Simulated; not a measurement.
# H_S in Rb2Ni3S4 (Fmmm): charge-transition levels and formation energies, part 2 of 2

Wanted: the transition levels of a hydrogen on a lattice site in Rb2Ni3S4 (Fmmm), from a cell of 36 host atoms with 1 S taken out and 1 H put in.

Place-levels on PBEsol runs: charge-transition levels and formation energies with image-charge correction and potential alignment at the atomic sites.

So far. Step 3 (Placing the levels, PBEsol): Under PBEsol the gap is 0.71 eV, (+2/+1) 0.00 (with band filling), (+1/0) 0.38, (0/−1) 0.77 (outside the gap) (with band filling) eV.

### Step 4. The same at the relaxations' own k-points

The relaxations' own energies give the levels at their sampling, for comparison.

Input file levels.relax_mesh.yaml:

```yaml
host:
  run: host.relax.run
states: [qm1.relax.run, q0_M1.relax.run, qp1.relax.run, qp2_M1.relax.run]
chemical_potentials:
  S:
    energy: -884.879081
    dataset: "<sha256 of the dataset>"
  H:
    energy: -15.609288
    dataset: "<sha256 of the dataset>"
```

The run is started by

```
$ dft place-levels levels.relax_mesh.yaml -- --threads 4 --pin off --max-ram 6594MiB
```

Numbers of over 12 decimals in the logs are rounded to 6 here.

What it wrote:

```text
[...]
(+1/0) 0.362 eV above the valence edge, 0.354 eV under the conduction edge
[...]
formation energy of charge +2: +1.627 eV with the Fermi level at the valence edge
formation energy of charge +1: +1.626 eV with the Fermi level at the valence edge
formation energy of charge 0: +1.989 eV with the Fermi level at the valence edge
formation energy of charge -1: +2.733 eV with the Fermi level at the valence edge
  edges by pbesol, gap 0.717 eV; the host is sampled to repeats of 14.80 Å
[... the lines on each state left out ...]
```

Run time: 0.1 s. Hardware: 4 threads of Arm Neoverse V2, shared host.

Levels between neighbouring charges, in eV above the valence top:

```
                        gap (eV)  (+2/+1)  (+1/0)  (0/−1)
one point at (¼, ¼, ¼)      0.72     0.00    0.36    0.74
  a 2×2×2 shifted mesh      0.71     0.00    0.38    0.77
```

Going from one point at (¼, ¼, ¼) to a 2×2×2 shifted mesh moves the levels that carry no band-filling term by up to 0.01 eV and formation energies against the elements by up to 0.05 eV; band-filling terms, which differ between samplings, are in these energies.

### Step 5. Levels against the band edges, LDA

LDA on the same structure is run to see how far the result rests on the functional, though not on the errors that semilocal functionals share; the sampling changes too, to one point at (¼, ¼, ¼), so differences hold both changes.

Input file qm1.lda/input.yaml:

```yaml
crystal:
  checkpoint: "../qm1.relax.run"
  host: checkpoint
total_charge: -1
basis:
  ecutwfc: 420
  xc_grid: 2
hamiltonian:
  xc: lda
kpoints:
  mp_grid: { grid: [1, 1, 1], shift: [0.25, 0.25, 0.25] }
scf:
  occupations: { method: fermi_dirac, width: 0.01 }
  max_iter: 100
output:
  forces: true
  eigenvalues: true
  charged_corrections:
    epsilon: [8.51, 8.48, 4.74]
    static_epsilon: [11.03, 10.99, 8.53]
    defect_position: [0.468214, 0.635822, 0.208071]
  eigenstates: { localisation: true }
  populations: true
  band_densities: [{ bands: [v1, v1] }, { bands: [c1, c1] }]
  write_density: true
  write_potential: true
  volumetric_format: npy
checkpoint:
  write: "../qm1.lda.run"
  compress: false
  write_wavefunctions: false
  write_every: 100000
```

Elapsed: 21 s, on 4 threads; peak memory 1.2 GiB.

Input file levels.lda.yaml:

```yaml
host:
  run: host.lda.run
states: [qm1.lda.run, q0_M1.lda.run, qp1.lda.run, qp2_M1.lda.run]
geometry_from:
  qm1.lda.run: qm1.relax.run
  q0_M1.lda.run: q0_M1.relax.run
  qp1.lda.run: qp1.relax.run
  qp2_M1.lda.run: qp2_M1.relax.run
  host.lda.run: host.relax.run
```

The run is started by

```
$ dft place-levels levels.lda.yaml -- --threads 4 --pin off --max-ram 6594MiB
```

What it wrote:

```text
(+2/+1) 0.000 eV above the valence edge (-0.226 eV without the band-filling correction), 0.666 eV under the conduction edge
(+1/0) 0.397 eV above the valence edge, 0.268 eV under the conduction edge
[...]
edges by lda, gap 0.666 eV; the host is sampled to repeats of 14.80 Å
[... the lines on each state left out ...]
```

Wall time 0.19 s (4 threads).

Under LDA the gap is 0.67 eV, (+2/+1) 0.00 (with band filling), (+1/0) 0.40, (0/−1) 0.71 (outside the gap) (with band filling) eV.

### Step 6. What a wrong or other choice does

The levels are placed again with one choice changed, to see how much they rest on it.

levels.try0.yaml is levels.point.yaml with these lines changed:

```diff
+epsilon: 9.3
+static_epsilon: 13.45
```

The run is started by

```
$ dft place-levels levels.try0.yaml -- --threads 4 --pin off --max-ram 6594MiB
```

What it wrote:

```text
(+2/+1) 0.013 eV above the valence edge, 0.702 eV under the conduction edge
(+1/0) 0.418 eV above the valence edge, 0.297 eV under the conduction edge
[...]
formation energy of charge +2: +1.586 eV with the Fermi level at the valence edge
formation energy of charge +1: +1.598 eV with the Fermi level at the valence edge
formation energy of charge 0: +2.016 eV with the Fermi level at the valence edge
formation energy of charge -1: +2.785 eV with the Fermi level at the valence edge
  edges by pbesol, gap 0.715 eV; the host is sampled to repeats of 23.24 Å
[... the lines on each state left out ...]
```

Run time: 0.19 s. Hardware: 4 threads of Arm Neoverse V2, shared host.

The change: single dielectric constants in place of the tensors, a third over their means.

Levels in eV above the valence top; the changed ones are not the defect's:

```
           gap (eV)  (+2/+1)  (+1/0)  (0/−1)
  changed      0.71     0.01    0.42    0.77
as set up      0.71     0.00    0.38    0.77
```

The largest shift is 0.04 eV, band-filling terms included.

### Step 7. Side by side

Levels between neighbouring charges, in eV above each run's own valence top:

```
                                     gap (eV)  (+2/+1)  (+1/0)  (0/−1)  CPU time a state at this stage (restarts are quicker than cold starts)
         PBEsol, 2×2×2 shifted mesh      0.71     0.00    0.38    0.77                                                                 5.9 min
LDA on PBEsol structures, (¼, ¼, ¼)      0.67     0.00    0.40    0.71                                                                 2.4 min
```

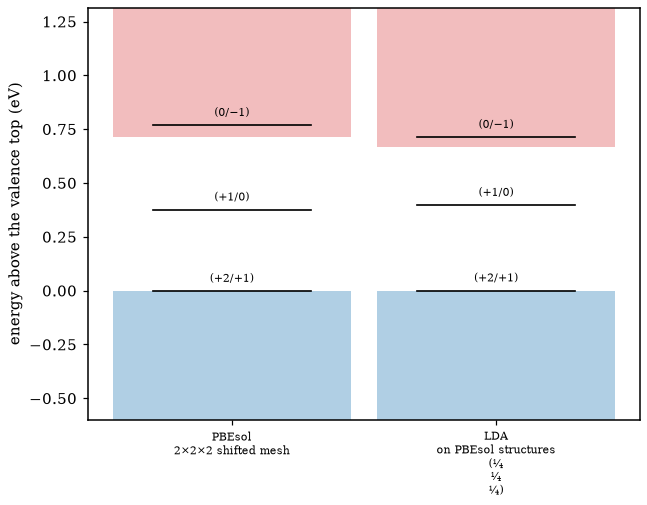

Levels between stable charges at each rung, each against its own band edges (shaded).

### Step 8. Results

| Quantity | Value |
| --- | --- |
| gap of the host | 0.71 eV (PBEsol) |
| level (plus 2/plus 1) | 0.00 eV below the valence top (-0.21 eV above the valence top without the band-filling term) |
| level (plus 1/0) | 0.38 eV above the valence top |
| level (0/minus 1) | 0.77 eV above the valence top, past the conduction bottom (0.85 eV above the valence top without the band-filling term) |
| lowest of the charges placed, just above the valence top (0.02 eV) | +1 |
| lowest of the charges placed, just below the conduction bottom (0.02 eV) | 0 |
| lowest formation energy at mid-gap of the charges run, elemental references | 2.00 eV |

In words: Of the charges placed (−1, 0, +1 and +2), the lowest changes at 0.38 eV (+1/0) above the valence top, in a gap of 0.71 eV. States placed: +2 at 1 μB; +1 at 0 μB; 0 at 1 μB; −1 at 0 μB. Other spin states or structures, where not listed, weren't placed. The program finds carriers beyond a band edge of the host and adds a band-filling term at charge −1 (-0.08 eV) and +2 (-0.21 eV); steps to such a charge show no bound level, and a defect level inside a band would be read the same way. H is taken at its element; compounds, which aren't counted here, bound the chemical potentials and would shift these formation energies. Going from one point at (¼, ¼, ¼) to a 2×2×2 shifted mesh moves the levels that carry no band-filling term by up to 0.01 eV and formation energies against the elements by up to 0.05 eV; band-filling terms, which differ between samplings, are in these energies. Charge +1 ran without spin polarisation alone, with filled and empty levels under 1 eV apart; a triplet, if lower, would move its levels. The program doubts the alignment of potentials for at least one state, a sign that the cell is small. Keep in mind: the images are only 7.4 Å apart; PBEsol makes the gap too small and tends to spread out bound carriers; force components of up to 0.13 eV/Å remain in a run at the final settings.

[Logs are printed without paths, hosts, clocks, repeated set-up lines and the standing remarks that a program may print on its own settings, such as how far it seeks lower states.]

[Hosts, paths, dates, database ids (printed as entryN), source tags and the programs' standing remarks are cut or masked in the printed files.]

[Where a table of states has a column of steps, it counts the stored structures, which are thinned; the runs took as many ionic steps or more.]

[A defect's name tells the site on which it was built; relaxed atoms can leave that site.]

[For some hosts the program warned that the k-mesh of the response run may be too coarse for force constants and the static dielectric constant; such warnings are not shown here.]
